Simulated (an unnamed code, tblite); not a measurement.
# The cluster ReO2+: which spin state is lowest

Aim: set other spin states of the cluster ReO2+ against its singlet, on many levels of theory.

Method: as each input shows; program: unnamed code, Gaussian basis.

The runs, in order: triplet, relaxed (GFN1-xTB, GFN2-xTB, PBE0-D4/def2-TZVP, PBE-D4/def2-TZVP, r2SCAN-D4/def2-TZVP, BHLYP-D4/def2-TZVP, r2SCANh-D4/def2-TZVP, revPBE-D4/def2-TZVP, r2SCAN0-D4/def2-TZVP, ωB97X-V/def2-TZVP, CCSD(T)/def2-TZVPP, MP2/def2-TZVP, RPA/def2-TZVP); quintet, relaxed (GFN1-xTB, GFN2-xTB, PBE0-D4/def2-TZVP, PBE-D4/def2-TZVP, r2SCAN-D4/def2-TZVP, BHLYP-D4/def2-TZVP, r2SCANh-D4/def2-TZVP, revPBE-D4/def2-TZVP, r2SCAN0-D4/def2-TZVP, ωB97X-V/def2-TZVP, CCSD(T)/def2-TZVPP, MP2/def2-TZVP, RPA/def2-TZVP); broken-symmetry singlet, at the geometry of the singlet (PBE0-D4/def2-TZVP, PBE-D4/def2-TZVP, r2SCAN-D4/def2-TZVP); the singlet's energies come from earlier runs.

1 further run of the same task is left out (it didn't finish).

### 1 The geometry

The singlet was relaxed beforehand with PBE0-D4/def2-TZVP. At that level it is the lowest of the isomers that a small search found.

3 atoms, charge 1, spin multiplicity 1.

Atoms are counted from 1 here; the program's logs count them from 0.

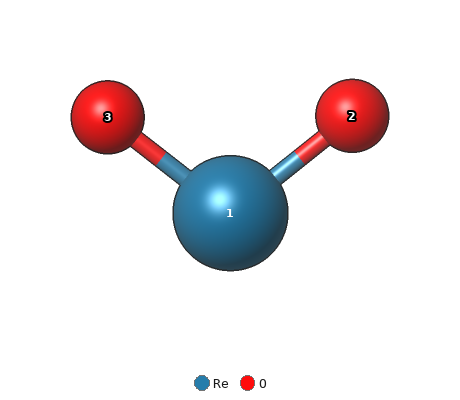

The structure; rhenium blue, oxygen red; atoms are numbered from 1 in the order of the file.

Geometry (Å):

```
Re   -0.41402   -0.53677   -0.02085
O     1.22701   -0.51772   -0.00570
O    -0.81299    1.05449    0.02655
```

Re takes a core potential in the def2 sets. No spin-orbit coupling is included. The ion is computed in the gas phase, without counter-ions or solvent.

### 2 Relaxing the triplet

File in.yaml:

```yaml
crystal:
  periodic: [false, false, false]
  atoms:
    - {symbol: Re, position_ang: [-0.414017, -0.536766, -0.020847]}
    - {symbol: O, position_ang: [1.227008, -0.517722, -0.005704]}
    - {symbol: O, position_ang: [-0.812991, 1.054488, 0.026551]}
basis:
  gaussian: {orbitals: def2-TZVP}
total_charge: 1
magnetization: {spin_polarized: true, initial_magnetization: 2}
hamiltonian: {xc: pbe0, dispersion: d4}
scf: {omitted_lower_state_checks: [starts]}
output: {orbitals: {seedname: orbitals}}
relax: {f_tol: 0.02, max_steps: 100}
```

On the command line:

```console
> dft run in.yaml --threads 4 --pin off --events-out ev --progress --plain --max-ram 3916MiB
```

Standard output (excerpt; [...] marks lines left out):

```text
Functional definition: PBE0
  name "PBE0"
  cite "Adamo & Barone, J. Chem. Phys. 110, 6158 (1999) doi:10.1063/1.478522"
  cite "Perdew, Burke & Ernzerhof, Phys. Rev. Lett. 77, 3865 (1996) doi:10.1103/PhysRevLett.77.3865"
  parent pbe
[...]
697 factors; their error is unknown
[...]
mean field -6211.90971712 eV, -228.2834715207 hartree, gradient 3.6e-5 eV, S^2 2.006786; 0 other end points of the search recorded, 0 dependent functions left out
[...]
reference -6211.90974120 eV, -228.2834724055 hartree; 16, 14 occupied and 86, 88 virtual orbitals, 697 factors
[...]
697 factors; their error is unknown
mean field -6212.03701005 eV, -228.2881494495 hartree, gradient 1.8e-5 eV, S^2 2.009589; 0 other end points of the search recorded, 0 dependent functions left out
[...]
reference -6212.03703398 eV, -228.2881503289 hartree; 16, 14 occupied and 86, 88 virtual orbitals, 697 factors
Total energy: -6212.07517066 eV, -228.2895518260 hartree
Atom 0 at    -0.378240    -0.490388    -0.019046 Å, force     0.001661     0.002155     0.000084 eV/Å
Atom 1 at     1.277322    -0.593476    -0.007683 Å, force    -0.002461     0.000180    -0.000016 eV/Å
Atom 2 at    -0.899082     1.083864     0.026729 Å, force     0.000800    -0.002335    -0.000068 eV/Å
Dipole moment:    -0.481524    -0.624296    -0.024246 e Å
Checks for a lower state left out: starts
```

Run time: 6 s. Hardware: 4 threads of Arm Neoverse V2, shared host.

Along the way:

| step | energy from step 1 (eV) | largest force component (eV/Å) |
| --- | --- | --- |
| 1 | 0.0000 | 1.1827 |
| 2 | -0.1225 | 0.2462 |
| 3 | -0.1269 | 0.0563 |
| 4 | -0.1269 | 0.0025 |

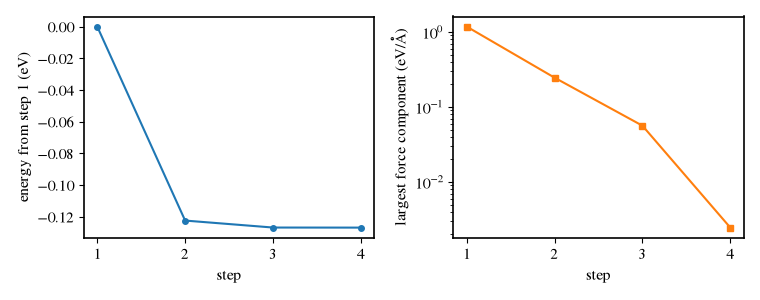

Energy and largest force along the relaxation.

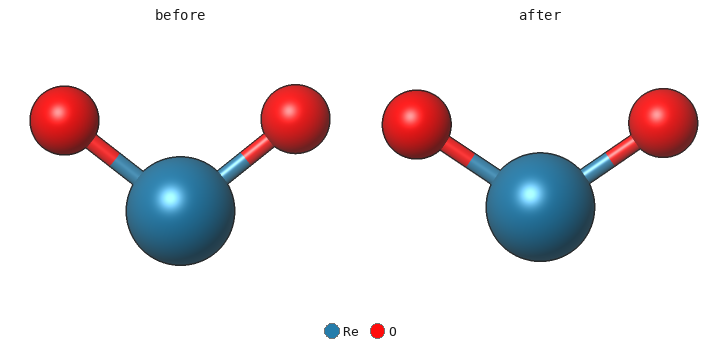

Before and after, at one scale.

Close pairs (by a distance rule), those that changed most:

| bond | before (Å) | after (Å) | change (Å) |
| --- | --- | --- | --- |
| Re1–O3 | 1.641 | 1.659 | +0.018 |
| Re1–O2 | 1.641 | 1.659 | +0.018 |

### 3 Triplet, GFN1-xTB

Tight binding, by tblite at 300 K electronic temperature and without a spin-polarisation term:

```python
tblite.interface.Calculator('GFN1-xTB', numbers, positions, charge=1, uhf=2).singlepoint()
```

Energy -297.7731 eV.

### 4 Triplet, GFN2-xTB

Tight binding, by tblite at 300 K electronic temperature and without a spin-polarisation term:

```python
tblite.interface.Calculator('GFN2-xTB', numbers, positions, charge=1, uhf=2).singlepoint()
```

Energy -292.2029 eV.

### 5 Triplet, PBE0-D4/def2-TZVP

start.molden holds the orbitals of an earlier run on this state, given as this run's starting guess.

File in.yaml:

```yaml
crystal:
  periodic: [false, false, false]
  atoms:
    - {symbol: Re, position_ang: [-0.378240, -0.490388, -0.019046]}
    - {symbol: O, position_ang: [1.277322, -0.593476, -0.007683]}
    - {symbol: O, position_ang: [-0.899082, 1.083864, 0.026729]}
basis:
  gaussian: {orbitals: def2-TZVP, initial_orbitals: start.molden}
total_charge: 1
magnetization: {spin_polarized: true, initial_magnetization: 2}
hamiltonian: {xc: pbe0, dispersion: d4}
output: {orbitals: {seedname: orbitals}}
```

The command is unchanged.

Standard output (excerpt; [...] marks lines left out):

```text
Functional definition: PBE0
  name "PBE0"
  cite "Adamo & Barone, J. Chem. Phys. 110, 6158 (1999) doi:10.1063/1.478522"
  cite "Perdew, Burke & Ernzerhof, Phys. Rev. Lett. 77, 3865 (1996) doi:10.1103/PhysRevLett.77.3865"
  parent pbe
[...]
697 factors; their error is unknown
[...]
mean field -6212.03701005 eV, -228.2881494495 hartree, gradient 2.2e-5 eV, S^2 2.009589; 3 other end points of the search recorded, 0 dependent functions left out
reference -6212.03703398 eV, -228.2881503288 hartree; 16, 14 occupied and 86, 88 virtual orbitals, 697 factors
Total energy: -6212.07517066 eV, -228.2895518260 hartree
```

Wall time 1.4 s (4 threads of Arm Neoverse V2, shared host).

From the report: HOMO -14.65 eV, LUMO -11.11 eV (over both spins); ⟨S²⟩ 2.010 (pure: 2.00).

### 6 Triplet, PBE-D4/def2-TZVP

Changes to in.yaml since step 5:

```diff
@@ -10,3 +10,4 @@
 magnetization: {spin_polarized: true, initial_magnetization: 2}
-hamiltonian: {xc: pbe0, dispersion: d4}
+hamiltonian: {xc: pbe, dispersion: d4}
+scf: {omitted_lower_state_checks: [starts]}
 output: {orbitals: {seedname: orbitals}}
```

Launched as before.

Standard output (excerpt; [...] marks lines left out):

```text
Functional definition: PBE
  name "PBE"
  cite "Perdew, Burke & Ernzerhof, Phys. Rev. Lett. 77, 3865 (1996) doi:10.1103/PhysRevLett.77.3865"
  parent pbe
[...]
644 factors; their error is unknown
[...]
mean field -6214.65076413 eV, -228.3842031404 hartree, gradient 2.5e-5 eV, S^2 2.008522; 0 other end points of the search recorded, 0 dependent functions left out
reference -6214.65079708 eV, -228.3842043512 hartree; 16, 14 occupied and 86, 88 virtual orbitals, 644 factors
Total energy: -6214.69664397 eV, -228.3858891932 hartree
Checks for a lower state left out: starts
```

Run time: 0.9 s. Hardware: 4 threads of Arm Neoverse V2, shared host.

From the report: HOMO -13.12 eV, LUMO -12.03 eV (over both spins); ⟨S²⟩ 2.009 (pure: 2.00).

### 7 Triplet, r2SCAN-D4/def2-TZVP

Changes to in.yaml since step 6:

```diff
@@ -10,3 +10,3 @@
 magnetization: {spin_polarized: true, initial_magnetization: 2}
-hamiltonian: {xc: pbe, dispersion: d4}
+hamiltonian: {xc: r2scan, dispersion: d4}
 scf: {omitted_lower_state_checks: [starts]}
```

Same command.

Standard output (excerpt; [...] marks lines left out):

```text
Functional definition: r2SCAN
  name "r2SCAN"
  cite "Furness, Kaplan, Ning, Perdew & Sun, J. Phys. Chem. Lett. 11, 8208 (2020) doi:10.1021/acs.jpclett.0c02405"
  cite "Furness, Kaplan, Ning, Perdew & Sun, J. Phys. Chem. Lett. 11, 9248 (2020) doi:10.1021/acs.jpclett.0c03077"
  parent r2scan
[...]
644 factors; their error is unknown
[...]
mean field -6216.38261262 eV, -228.4478473982 hartree, gradient 2.1e-5 eV, S^2 2.012557; 0 other end points of the search recorded, 0 dependent functions left out
reference -6216.38262328 eV, -228.4478477901 hartree; 16, 14 occupied and 86, 88 virtual orbitals, 644 factors
Total energy: -6216.39177797 eV, -228.4481842186 hartree
Checks for a lower state left out: starts
```

It took 2.3 s on 4 threads of Arm Neoverse V2, shared host.

HOMO -13.54 eV, LUMO -11.82 eV (over both spins); ⟨S²⟩ 2.013 (pure: 2.00).

### 8 Triplet, BHLYP-D4/def2-TZVP

Changes to in.yaml since step 7:

```diff
@@ -10,3 +10,3 @@
 magnetization: {spin_polarized: true, initial_magnetization: 2}
-hamiltonian: {xc: r2scan, dispersion: d4}
+hamiltonian: {xc: {name: BHLYP}, dispersion: d4}
 scf: {omitted_lower_state_checks: [starts]}
```

Same command.

Standard output (excerpt; [...] marks lines left out):

```text
Functional definition: BHLYP
  name "BHLYP"
  cite "Becke, J. Chem. Phys. 98, 1372 (1993) doi:10.1063/1.464304"
  cite "Becke, Phys. Rev. A 38, 3098 (1988) doi:10.1103/PhysRevA.38.3098"
  cite "Lee, Yang & Parr, Phys. Rev. B 37, 785 (1988) doi:10.1103/PhysRevB.37.785"
[...]
794 factors; their error is unknown
[...]
mean field -6209.96602373 eV, -228.2120421058 hartree, gradient 1.3e-5 eV, S^2 2.007652; 0 other end points of the search recorded, 0 dependent functions left out
reference -6209.96615061 eV, -228.2120467688 hartree; 16, 14 occupied and 86, 88 virtual orbitals, 794 factors
Total energy: -6210.03372482 eV, -228.2145300751 hartree
Checks for a lower state left out: starts
```

Run time: 1.8 s. Hardware: 4 threads of Arm Neoverse V2, shared host.

Report: HOMO -16.11 eV, LUMO -10.29 eV (over both spins); ⟨S²⟩ 2.008 (pure: 2.00).

### 9 Triplet, r2SCANh-D4/def2-TZVP

Changes to in.yaml since step 8:

```diff
@@ -10,3 +10,3 @@
 magnetization: {spin_polarized: true, initial_magnetization: 2}
-hamiltonian: {xc: {name: BHLYP}, dispersion: d4}
+hamiltonian: {xc: {name: r2SCANh}, dispersion: d4}
 scf: {omitted_lower_state_checks: [starts]}
```

Same command.

Standard output (excerpt; [...] marks lines left out):

```text
Functional definition: r2SCANh
  name "r2SCANh"
  cite "Bursch, Neugebauer, Ehlert & Grimme, J. Chem. Phys. 156, 134105 (2022) doi:10.1063/5.0086040"
  cite "Furness, Kaplan, Ning, Perdew & Sun, J. Phys. Chem. Lett. 11, 8208 (2020) doi:10.1021/acs.jpclett.0c02405"
  cite "Furness, Kaplan, Ning, Perdew & Sun, J. Phys. Chem. Lett. 11, 9248 (2020) doi:10.1021/acs.jpclett.0c03077"
  parent r2scan
[...]
644 factors; their error is unknown
[...]
mean field -6215.07374737 eV, -228.3997474876 hartree, gradient 1.8e-5 eV, S^2 2.012661; 0 other end points of the search recorded, 0 dependent functions left out
reference -6215.07375709 eV, -228.3997478447 hartree; 16, 14 occupied and 86, 88 virtual orbitals, 644 factors
Total energy: -6215.08385879 eV, -228.4001190754 hartree
Checks for a lower state left out: starts
```

Wall time 2.4 s (4 threads of Arm Neoverse V2, shared host).

Report: HOMO -14.11 eV, LUMO -11.53 eV (over both spins); ⟨S²⟩ 2.013 (pure: 2.00).

### 10 Triplet, revPBE-D4/def2-TZVP

Changes to in.yaml since step 9:

```diff
@@ -10,3 +10,3 @@
 magnetization: {spin_polarized: true, initial_magnetization: 2}
-hamiltonian: {xc: {name: r2SCANh}, dispersion: d4}
+hamiltonian: {xc: {name: revPBE}, dispersion: d4}
 scf: {omitted_lower_state_checks: [starts]}
```

Same command.

Standard output (excerpt; [...] marks lines left out):

```text
Functional definition: revPBE
  name "revPBE"
  cite "Zhang & Yang, Phys. Rev. Lett. 80, 890 (1998) doi:10.1103/PhysRevLett.80.890"
  cite "Perdew, Burke & Ernzerhof, Phys. Rev. Lett. 77, 3865 (1996) doi:10.1103/PhysRevLett.77.3865"
[...]
644 factors; their error is unknown
[...]
mean field -6218.57558593 eV, -228.5284376808 hartree, gradient 9.0e-6 eV, S^2 2.009024; 0 other end points of the search recorded, 0 dependent functions left out
reference -6218.57562689 eV, -228.5284391863 hartree; 16, 14 occupied and 86, 88 virtual orbitals, 644 factors
Total energy: -6218.69754346 eV, -228.5329195377 hartree
Checks for a lower state left out: starts
```

It took 0.9 s on 4 threads of Arm Neoverse V2, shared host.

HOMO -13.05 eV, LUMO -11.86 eV (over both spins); ⟨S²⟩ 2.009 (pure: 2.00).

### 11 Triplet, r2SCAN0-D4/def2-TZVP

Changes to in.yaml since step 10:

```diff
@@ -10,3 +10,3 @@
 magnetization: {spin_polarized: true, initial_magnetization: 2}
-hamiltonian: {xc: {name: revPBE}, dispersion: d4}
+hamiltonian: {xc: {name: r2SCAN0}, dispersion: d4}
 scf: {omitted_lower_state_checks: [starts]}
```

Launched as before.

Standard output (excerpt; [...] marks lines left out):

```text
Functional definition: r2SCAN0
  name "r2SCAN0"
  cite "Bursch, Neugebauer, Ehlert & Grimme, J. Chem. Phys. 156, 134105 (2022) doi:10.1063/5.0086040"
  cite "Furness, Kaplan, Ning, Perdew & Sun, J. Phys. Chem. Lett. 11, 8208 (2020) doi:10.1021/acs.jpclett.0c02405"
  cite "Furness, Kaplan, Ning, Perdew & Sun, J. Phys. Chem. Lett. 11, 9248 (2020) doi:10.1021/acs.jpclett.0c03077"
  parent r2scan
[...]
697 factors; their error is unknown
[...]
mean field -6213.15435988 eV, -228.3292112982 hartree, gradient 2.1e-5 eV, S^2 2.013174; 0 other end points of the search recorded, 0 dependent functions left out
reference -6213.15436820 eV, -228.3292116040 hartree; 16, 14 occupied and 86, 88 virtual orbitals, 697 factors
Total energy: -6213.16578038 eV, -228.3296309941 hartree
Checks for a lower state left out: starts
```

It took 2.5 s on 4 threads of Arm Neoverse V2, shared host.

Report: HOMO -14.96 eV, LUMO -11.09 eV (over both spins); ⟨S²⟩ 2.013 (pure: 2.00).

### 12 Triplet, ωB97X-V/def2-TZVP

Changes to in.yaml since step 11:

```diff
@@ -10,3 +10,3 @@
 magnetization: {spin_polarized: true, initial_magnetization: 2}
-hamiltonian: {xc: {name: r2SCAN0}, dispersion: d4}
+hamiltonian: {xc: {name: wB97X-V}}
 scf: {omitted_lower_state_checks: [starts]}
```

The command is unchanged.

Standard output (excerpt; [...] marks lines left out):

```text
Functional definition: wB97X-V
  name "wB97X-V"
  cite "Mardirossian & Head-Gordon, Phys. Chem. Chem. Phys. 16, 9904 (2014) doi:10.1039/C3CP54374A"
  cite "Becke, J. Chem. Phys. 107, 8554 (1997) doi:10.1063/1.475007"
  cite "Vydrov & Van Voorhis, J. Chem. Phys. 133, 244103 (2010) doi:10.1063/1.3521275"
[...]
      + integral(e_c_pw_opposite_spin*poly(b97_u_opposite, cos0, cos1)) + vv10(b, c)
[...]
659 factors; their error is unknown
129 factors; integrals over basis functions are off by at most 1.9e-5 eV
[...]
mean field -6213.75719516 eV, -228.3513650862 hartree, gradient 1.9e-5 eV, S^2 2.003176; 0 other end points of the search recorded, 0 dependent functions left out
reference -6213.75719453 eV, -228.3513650632 hartree; 16, 14 occupied and 86, 88 virtual orbitals, 659 factors
Total energy: -6213.75719453 eV, -228.3513650632 hartree
Checks for a lower state left out: starts
```

Run time: 4.8 s. Hardware: 4 threads of Arm Neoverse V2, shared host.

Report: HOMO -16.96 eV, LUMO -8.87 eV (over both spins); ⟨S²⟩ 2.003 (pure: 2.00).

### 13 Triplet, CCSD(T)/def2-TZVPP

File in.yaml:

```yaml
crystal:
  periodic: [false, false, false]
  atoms:
    - {symbol: Re, position_ang: [-0.378240, -0.490388, -0.019046]}
    - {symbol: O, position_ang: [1.277322, -0.593476, -0.007683]}
    - {symbol: O, position_ang: [-0.899082, 1.083864, 0.026729]}
basis:
  gaussian: {orbitals: def2-TZVPP, initial_orbitals: start.molden}
total_charge: 1
magnetization: {spin_polarized: true, initial_magnetization: 2}
correlation: {method: ccsd_t}
scf: {omitted_lower_state_checks: [starts, cluster_reference]}
output: {orbitals: {seedname: orbitals}}
```

The command is unchanged.

Standard output (excerpt; [...] marks lines left out):

```text
Functional definition: HF
  name "HF"
  cite "Fock, Z. Phys. 61, 126 (1930) doi:10.1007/BF01340294"
  parent pbe
[...]
797 factors; integrals over basis functions are off by at most 5.0e-4 eV
[...]
mean field -6176.35664832 eV, -226.9769203408 hartree, gradient 1.6e-7 eV, S^2 3.173978; 0 other end points of the search recorded, 0 dependent functions left out
[...]
second order -22.71261824 eV of doubles, -0.00000000 eV of singles
cycle   1  -21.40312614 eV  change     1.3e0 eV  update   2.2e-1
[...]
cycle  28  -23.67362606 eV  change    1.1e-5 eV  update   2.3e-6
perturbative correction -1.42052786 eV, -0.0522034361 hartree
WARN: the results are in doubt because among natural orbitals full CI differs from the method by -0.123 eV
Total energy: -6201.45080224 eV, -227.8991134879 hartree
In doubt: among natural orbitals full CI differs from the method by -0.123 eV
Checks for a lower state left out: starts, cluster_reference
```

It took 19 s on 4 threads of Arm Neoverse V2, shared host; peak memory 0.99 GiB.

Report: Hartree-Fock HOMO -17.03 eV, LUMO -7.31 eV (over both spins); ⟨S²⟩ 3.174 (pure: 2.00); T1 0.099. Doubts: state flagged by the program, large T1 diagnostic, spin contamination.

[end of part 1 of 3]
